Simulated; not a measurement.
## Single-point calculation, with input and output: LiCl

- system: LiCl (I4/mmm, 2 atoms in the cell)
- method: DFT, r2SCAN, PAW with the program's default frozen-core files, scalar-relativistic; levels at fixed fractional wave vectors of a strained or displaced cell, no spin polarisation

The structure derives from an entry of the Crystallography Open Database. It belongs to a series of runs on one base structure; here: film at in-plane strain -0.01. Figures and captions count atoms from 1; the log counts them from 0 in places.

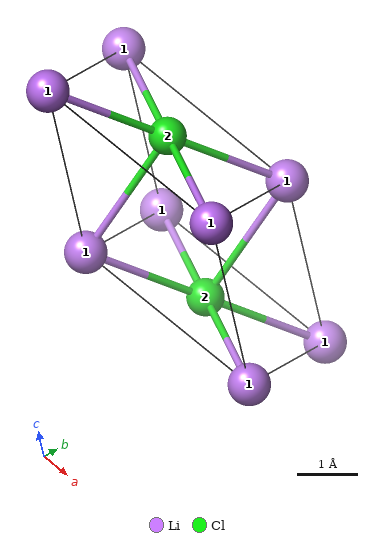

Fig. 1: The input geometry (ball-and-stick view of the reduced cell, seen slightly off an axis; atoms are numbered from 1 in the order of the input). Near neighbours in the crystal (not all of them lie inside the picture): Li has 6 Cl at 2.53 to 2.57 Å; Cl has 6 Li at 2.53 to 2.57 Å.

Input
```yaml
crystal:
  lattice:
    - [2.53063664666, 2.53063664666, 0.0]
    - [-2.53063664666, 2.53063664666, 0.0]
    - [0.0, 2.53063664666, 2.57301696643]
  atoms:
    - { symbol: Li, position: [0.0, 0.0, 0.0] }
    - { symbol: Cl, position: [0.5, 0.5, 0.0] }
kpoints:
  mp_grid: { grid: [8, 8, 8] }
scf:
  occupations: { method: fixed }
  convergence: { dr2_threshold: 1.0e-10 }
hamiltonian:
  xc: r2scan
  pseudopotentials: { kind: paw }
output:
  forces: true
  stress: true
  eigenstates:
    kpoints:
      - [0.0, 0.0, 0.0]
      - [0.5, 0.0, 0.0]
      - [0.0, 0.5, 0.5]
      - [0.0, -0.5, 0.0]
      - [0.5, 0.0, 0.5]
      - [-0.056190789, -0.05619079, 0.0]
      - [-0.056190789, 0.05619079, 0.05619079]
      - [0.0, -0.112381579, -0.056190789]
      - [-0.056190789, -0.05619079, -0.112381579]
      - [-0.056190789, 0.05619079, -0.056190789]
      - [-0.112381579, 0.0, -0.056190789]
      - [-0.5, -0.5, -0.5]
      - [-0.5, 0.5, 0.0]
      - [0.0, 0.0, -0.5]
  eigenvalues: true
```

Launched with:
```bash
dft run input.yaml --threads 1 --pin off --max-ram 3072MiB --backend cpu --events-out ev --progress --plain --runs-dir out
```

The program's output
```
Engine: dft, x86_64-unknown-linux-gnu
Pseudopotentials: kind: paw
Pseudopotential: Li, paw, valence charge 3, recommended cutoff 500 eV (meta_gga), Li.paw
Pseudopotential: Cl, paw, valence charge 7, recommended cutoff 500 eV (meta_gga), Cl.paw
Functional definition: r2SCAN
  parameter k0 = 0.174
  parameter k1 = 0.065
  parameter a1 = 4.9479
  exchange = r2scan_x(k0 = k0, k1 = k1, a1 = a1)
  correlation = r2scan_c
Crystal: 2 atoms, lattice volume = 32.956 Å³
Basis set: ecut = 500 eV, 869 PW (Γ), exchange–correlation on 108×108×108 points (64 copies of the dense FFT grid, shifted against one another)
Bands: 9, of which v1, the nominal top of the filled ones, is band 5 counted from 1 (4 counted from 0)
Symmetry: 16 space group operations
Space group: I4/mmm (ITA 139), of the structure as read, at distance tolerance 3.2e-5 Å
k-points: 59 of 512
Non-local potential: Li, projectors of the file, l = 0: 3, l = 1: 2, l = 2: 1
Non-local potential: Cl, projectors of the file, l = 0: 2, l = 1: 2, l = 2: 2
PAW form: soft (Blöchl's): semilocal exchange-correlation on the pseudo side does not see the compensation charge
PAW frozen core: Cl, regenerated for the run's functional (the file was generated under x = pbe(κ = 0.804, μ = 0.2195149727645171), c = pbe(β = 0.06672455060314922))
PAW one-centre angular grid: Li, 302 points (default); XC on 327 of its mesh's 2665 points in the sphere
PAW one-centre angular grid: Cl, 302 points (default); XC on 160 Gauss nodes
Initial density: superposition of atomic densities (neutral atoms: chi_scale 0, normalization atom), corrected by the library's trained network
Initial wavefunctions: pseudopotential atomic-orbital guess
Functional: x = r2scan, c = r2scan; τ floored in thin density (d = 2e-4 eV/Å³)
SCF iter   1: F=—  HF=-1292.770006 eV  |F-HF|=—  |Δ(HF+E_count)|=         —  Δρ=4.37e-3  dr2=2.95e-3  dr2_τ=2.36e-3  ethr=1.77e-3  ⟨swp⟩=5.9  Hψ=3478  notcnv=0  defer=102
preconditioner: auto → none  [insulator: Δε(μ)=7.315 eV  Ē_g=15.285 eV  n_scr=8 (ndim 8)  ℏωp=18.3 eV  f_vac=0.000  ε∞_Penn≈2.4]
SCF iter   2: F=—  HF=-1292.791617 eV  |F-HF|=—  |Δ(HF+E_count)|=   2.16e-2  Δρ=2.08e-3  dr2=7.09e-4  dr2_τ=3.15e-5  ethr=2.95e-5  ⟨swp⟩=2.2  Hψ=1398  notcnv=0  defer=103
SCF iter   3: F=—  HF=-1292.791696 eV  |F-HF|=—  |Δ(HF+E_count)|=   7.91e-5  Δρ=5.01e-4  dr2=6.49e-5  dr2_τ=1.63e-5  ethr=7.09e-6  ⟨swp⟩=3.0  Hψ=888  notcnv=0  defer=118
SCF iter   4: F=—  HF=-1292.791682 eV  |F-HF|=—  |Δ(HF+E_count)|=   1.36e-5  Δρ=4.19e-5  dr2=7.29e-7  dr2_τ=5.10e-8  ethr=6.49e-7  ⟨swp⟩=2.4  Hψ=716  notcnv=0  defer=8
SCF iter   5: F=—  HF=-1292.791682 eV  |F-HF|=—  |Δ(HF+E_count)|=   6.76e-8  Δρ=9.46e-6  dr2=6.50e-9  dr2_τ=2.35e-9  ethr=7.29e-9  ⟨swp⟩=2.0  Hψ=767  notcnv=0
SCF iter   6: F=—  HF=-1292.791682 eV  |F-HF|=—  |Δ(HF+E_count)|=   1.61e-8  Δρ=1.19e-6  dr2=6.44e-10  dr2_τ=8.02e-11  ethr=6.50e-11  ⟨swp⟩=2.0  Hψ=826  notcnv=0
SCF iter   7: F=-1292.791682 eV  HF=-1292.791682 eV  |F-HF|=9.09e-13  |Δ(HF+E_count)|=  6.08e-10  Δρ=1.59e-7  dr2=1.05e-11  dr2_τ=4.32e-13  ethr=1.00e-12  ⟨swp⟩=5.9  Hψ=2692  notcnv=0
SCF 1 converged in 7 iterations: F = -1292.791682 eV  dr2 = 1.05e-11
  greatest PAW one-centre occupation: 0.999 electrons in one spin orbital (limit 2), on the Li atom at site 0 (counted from 0), in its partial waves of l = 0
NSCF: frozen V_eff on 14 k-points
SCF converged after 7 iterations
Free energy (F): -1292.791682 eV
Harris-Foulkes:  -1292.791682 eV  (|F-HF|=9.09e-13)
Internal energy: -1292.791682 eV  (E = F + TS)
E sigma→0 (E₀):  -1292.791682 eV
Fermi energy:    1.562364 eV
--- Per-component energies (eV) ---
  E_band       = -108.986305
  E_kinetic    = 183.862960
  E_local      = -319.690564  (includes V_loc(G=0)·N_el)
  E_nonlocal   = -4.944954
  E_hartree    = 93.088026
  E_xc         = -115.595301
  E_vxc        = -151.024050  (∫ρ·V_xc dr)
  E_paw        = -688.465147  (= ΣΔE_a)
  E_vpaw       = -11.384635  (= ΣTr[D̂ρ^β])
  E_aug_tail   = -0.000069  (compensation charges beyond the density's cutoff)
  E_vtau       = 8.018993  (kinetic-family band-sum trace: ∫τ·v_τ [+ j·A + Jᵃ·Aᵃ] dr)
  E_ewald      = -440.910226
  E_core_change = -0.136407  (= ΣΔE_core)
  E_smearing   = -0.000000  (= −TS)
  E_closure    = -0.000000  (closes the sum)
  Σ components = -1292.791682   (vs F -1292.791682, Δ=0.00e0)
--- Forces (eV/Å), atoms counted from 1 ---
  atom   1  Li     0.00000000     0.00000000     0.00000000
  atom   2  Cl     0.00000000    -0.00000000     0.00000000
  max |Σ_I F_I| component: 1.55e-30 eV/Å
--- Stress (GPa, compression-positive) ---
        0.735698       0.000000       0.000000
        0.000000       0.735698       0.000000
        0.000000       0.000000       0.049940
  P = ⅓ Tr σ = 0.5071 GPa (5.071 kbar)
--- Band table (eV; the first three rows and the last of 59) ---
  k-point 0: bands = ["-43.1573", "-12.5386", "1.5187", "1.5187", "1.5624", "8.9091", "13.9589", "14.1033", "14.1033"]
  k-point 1: bands = ["-43.1568", "-12.4300", "1.0677", "1.3342", "1.3342", "9.6275", "13.0440", "13.7879", "14.3523"]
  k-point 2: bands = ["-43.1554", "-12.1453", "-0.0318", "0.9223", "0.9223", "11.1134", "11.6747", "12.1039", "15.1333"]
  k-point 58: bands = ["-43.1533", "-11.6461", "-0.7265", "-0.7265", "0.4435", "11.8629", "12.5746", "12.7951", "12.7951"]
```

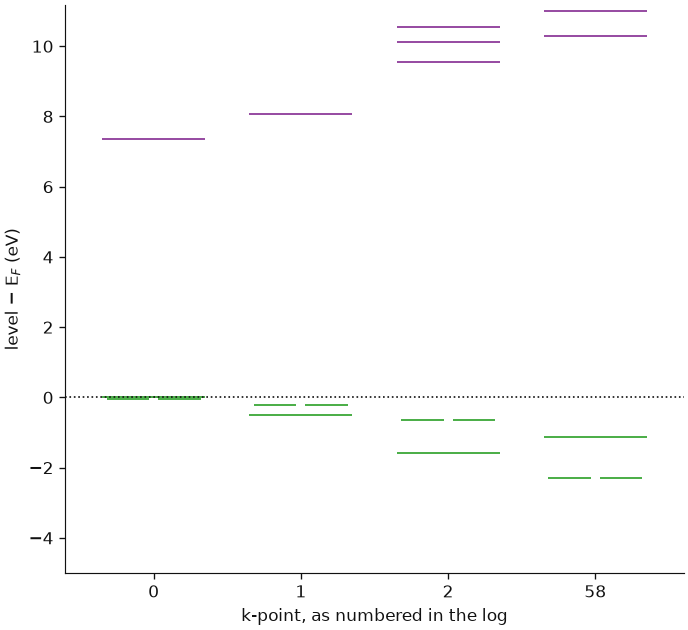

Fig. 2: Kohn–Sham levels near the Fermi level (dotted) at the few k-points that the log prints; levels within 0.02 eV of each other stand side by side. Among these points the highest filled and lowest empty levels are 7.35 eV apart, which is the gap on the mesh.

Key numbers

```csv
quantity,value
outcome,converged
space group (tolerance 0.01 Å),I4/mmm (139)
electrons treated,10
free energy,−1292.7917 eV
Fermi energy,1.562 eV
gap on the k-point mesh,7.35 eV
pressure,0.51 GPa
largest force (length of the vector),under 0.001 eV/Å
hardware,"1 thread of Intel Xeon (Granite Rapids), 64 GiB of memory available, shared host"
wall time,2.8 s
peak memory,0.41 GiB
```
